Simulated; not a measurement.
Single-point calculation of C₂H₇ClGe (charge +1)

C₂H₇ClGe, charge +1, multiplicity 2, computed with UKS SVWN5/def2-mTZVPP.

The geometry comes from this level: PBE0-D4/def2-TZVP. Figures and captions count atoms from 1; the log counts them from 0 in places.

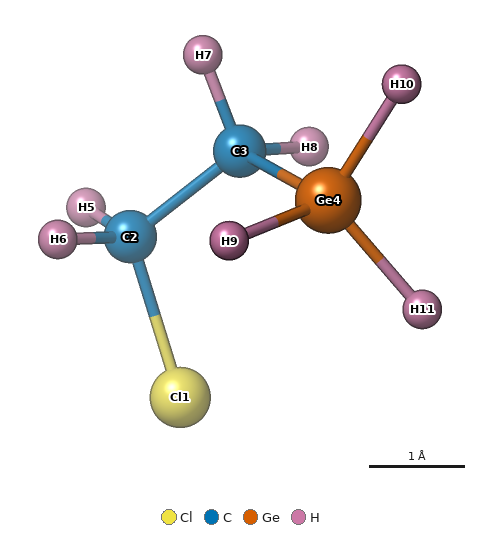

The structure as given in the input (ball-and-stick view, seen at a tilt; atoms are numbered from 1 in the order of the input). Sticks mark near contacts.

### The input
```yaml
crystal:
  periodic: [false, false, false]
  atoms:
    - {symbol: Cl, position_ang: [-2.111010, -0.026826, -1.067313]}
    - {symbol: C, position_ang: [-0.862370, 1.069536, -0.403201]}
    - {symbol: C, position_ang: [0.502370, 0.424742, -0.380578]}
    - {symbol: Ge, position_ang: [0.609181, -1.223459, 0.691446]}
    - {symbol: H, position_ang: [-0.882714, 1.960492, -1.031337]}
    - {symbol: H, position_ang: [-1.199145, 1.340632, 0.597550]}
    - {symbol: H, position_ang: [1.214071, 1.140920, 0.043176]}
    - {symbol: H, position_ang: [0.835824, 0.203045, -1.397108]}
    - {symbol: H, position_ang: [-0.186987, -1.026968, 1.994345]}
    - {symbol: H, position_ang: [2.085815, -1.481905, 1.042750]}
    - {symbol: H, position_ang: [0.060266, -2.437009, -0.069030]}
basis:
  gaussian: {orbitals: def2-mTZVPP}
total_charge: 1
magnetization: {spin_polarized: true, initial_magnetization: 1}
hamiltonian: {xc: {name: SVWN5}}
accuracy: high
scf: {lower_state_search: full}
output: {forces: true}
```

Run on 4 threads of Arm Neoverse V2, 23 GiB of memory available, shared host.

Launch command:
```bash
dft run in.yaml --threads 4 --pin off --events-out ev --progress --plain --max-ram 10444MiB
```

### Log
```
Functional definition: SVWN5
  name "SVWN5"
  cite "Dirac, Proc. Camb. Phil. Soc. 26, 376 (1930) doi:10.1017/S0305004100016108"
  cite "Slater, Phys. Rev. 81, 385 (1951) doi:10.1103/PhysRev.81.385"
  cite "Vosko, Wilk & Nusair, Can. J. Phys. 58, 1200 (1980) doi:10.1139/p80-159"
  exchange = slater_x
  correlation = vwn5_c
2897 factors; integrals over basis functions are off by at most 2.1e-8 eV
mean field evaluation 1: about -71050.2460 eV, gradient 6.9e1 eV
mean field evaluation 2: about -71050.2406 eV, gradient 6.9e1 eV
mean field evaluation 4: about -71069.2558 eV, gradient 2.1e1 eV
mean field evaluation 8: about -71069.8220 eV, gradient 1.4e1 eV
mean field evaluation 16: about -71072.8168 eV, gradient 5.0e-2 eV
mean field evaluation 32: about -71072.8168 eV, gradient 7.8e-7 eV
mean field evaluation 64: about -71072.7783 eV, gradient 3.7e-1 eV
mean field evaluation 96: about -71056.0370 eV, gradient 6.0e1 eV
mean field evaluation 128: about -71058.8660 eV, gradient 4.6e1 eV
mean field evaluation 160: about -71072.8168 eV, gradient 5.0e-8 eV
mean field evaluation 192: about -71072.8168 eV, gradient 2.9e-7 eV
mean field -71072.81679607 eV, -2611.8778423701 hartree, gradient 1.4e-8 eV, S^2 0.750728; 14 other end points of the search recorded, 0 dependent functions left out
the calculation of the forces begins
reference -71072.81679953 eV, -2611.8778424974 hartree; 34, 33 occupied and 102, 103 virtual orbitals, 2897 factors
Total energy: -71072.81679953 eV, -2611.8778424974 hartree
Atom 0 at    -2.111010    -0.026826    -1.067313 Å, force     0.234909     0.546836     0.151380 eV/Å
Atom 1 at    -0.862370     1.069536    -0.403201 Å, force     1.025731    -2.557580    -0.042259 eV/Å
Atom 2 at     0.502370     0.424742    -0.380578 Å, force    -1.652482     1.674536    -0.599188 eV/Å
Atom 3 at     0.609181    -1.223459     0.691446 Å, force     0.841074    -1.001710     0.844593 eV/Å
Atom 4 at    -0.882714     1.960492    -1.031337 Å, force    -0.141478     0.859190    -0.465391 eV/Å
Atom 5 at    -1.199145     1.340632     0.597550 Å, force    -0.414217     0.458530     0.511048 eV/Å
Atom 6 at     1.214071     1.140920     0.043176 Å, force     0.305784     0.079385     0.509698 eV/Å
Atom 7 at     0.835824     0.203045    -1.397108 Å, force     0.143051    -0.616131    -0.364361 eV/Å
Atom 8 at    -0.186987    -1.026968     1.994345 Å, force    -0.081414     0.441848     0.000673 eV/Å
Atom 9 at     2.085815    -1.481905     1.042750 Å, force    -0.151987    -0.000085    -0.032098 eV/Å
Atom 10 at     0.060266    -2.437009    -0.069030 Å, force    -0.108970     0.115182    -0.514095 eV/Å
Dipole moment:    -0.007012     0.607443    -0.150957 e Å
```

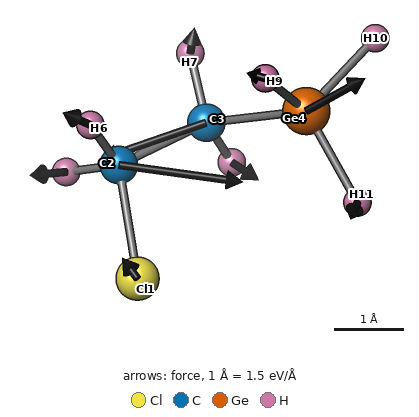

Forces on the atoms as black arrows (ball-and-stick view, seen at a tilt; atoms are numbered from 1 in the order of the input); the smallest are left out. The largest act on C2 (2.76 eV/Å); C3 (2.43 eV/Å); Ge4 (1.56 eV/Å); H5 (0.99 eV/Å). The geometry is not a stationary point of this energy.

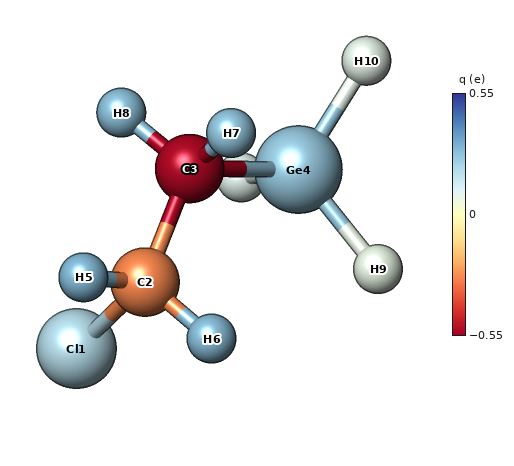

Mulliken charges, as the colour of each atom (ball-and-stick view, seen at a tilt; atoms are numbered from 1 in the order of the input; Mulliken charges depend strongly on the basis). By element: Cl +0.19, C −0.52 to −0.28, Ge +0.25 and H +0.08 to +0.29 e.

### Key numbers

```tsv
quantity	value
outcome	converged
total energy	−71072.8168 eV
⟨S²⟩	0.751
SCF solution under orbital rotations	stable
largest force (length of the vector)	2.756 eV/Å
wall time	12 s (CPU time 42 s)
peak memory	0.56 GiB
```
